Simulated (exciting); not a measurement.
The Mg K edge of atom 2 in MgSe, space group Fm-3m, with 6 Se at 2.73 Å (octahedral, site symmetry m-3m), was computed at 2 levels: exchange and screened direct term (singlet BSE) and independent particles. Common settings: exciting, all-electron LAPW+lo, PBE, 5×5×5 shifted k points, 17 conduction bands, |G+q| up to 3 bohr⁻¹, full RPA screening with nempty = 38, Lorentzian half width 0.45 eV.

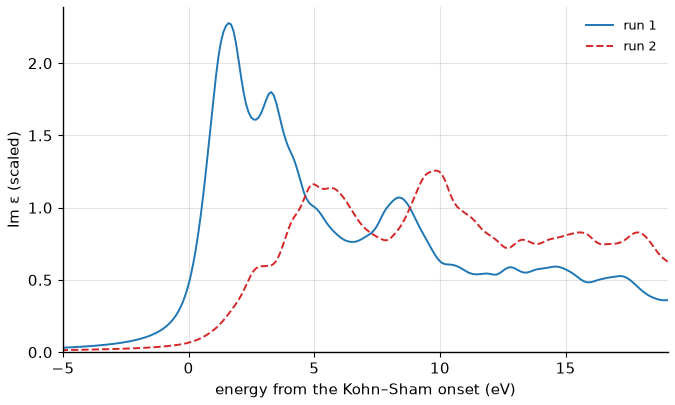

Energy from the Kohn–Sham onset, core level to the lowest empty state found on the meshes used; all runs on one relative scale.

The database entry behind the starting cell differs from later determinations by our own check (0.1 to 0.3 % short, probably kX units), so it need not match the best structure at ambient conditions.

Q: Which run is which, and why?

Run 1: exchange and screened direct term (singlet BSE); highest local maximum in the window at 1.6 eV. Run 2: independent particles; highest local maximum in the window at 9.9 eV. The attractive direct term pulls weight down: the curves pass 0.34 at -0.2 and 2.0 eV in the order of the runs. Fine structure above the first lines is partly noise of the 125-point mesh.

Wall times in the study that this comes from, which may hold more runs than are used here (exciting, PBE, LAPW, MgSe, 2 atoms), on shared hosts:

| run | k-mesh | empty bands | hardware | runs | wall time |
| --- | --- | --- | --- | --- | --- |
| SCF | 4×4×4 | – | 2 MPI ranks of Arm Neoverse V2 | 2 | 12 to 14 s each |
| core-level BSE | 5×5×5 | 17 | 2 MPI ranks of Arm Neoverse V2 | 1 | 19 min |
| independent-particle core spectrum, from stored matrix elements | 5×5×5 | 17 | 2 threads of Arm Neoverse V2 | 1 | 1.5 s |

Each time is that of one step. Some steps read the files of earlier runs, which need not all be listed here.

[Hosts, paths, dates, database ids (printed as entryN), source tags and the programs' standing remarks are cut or masked in the printed files.]
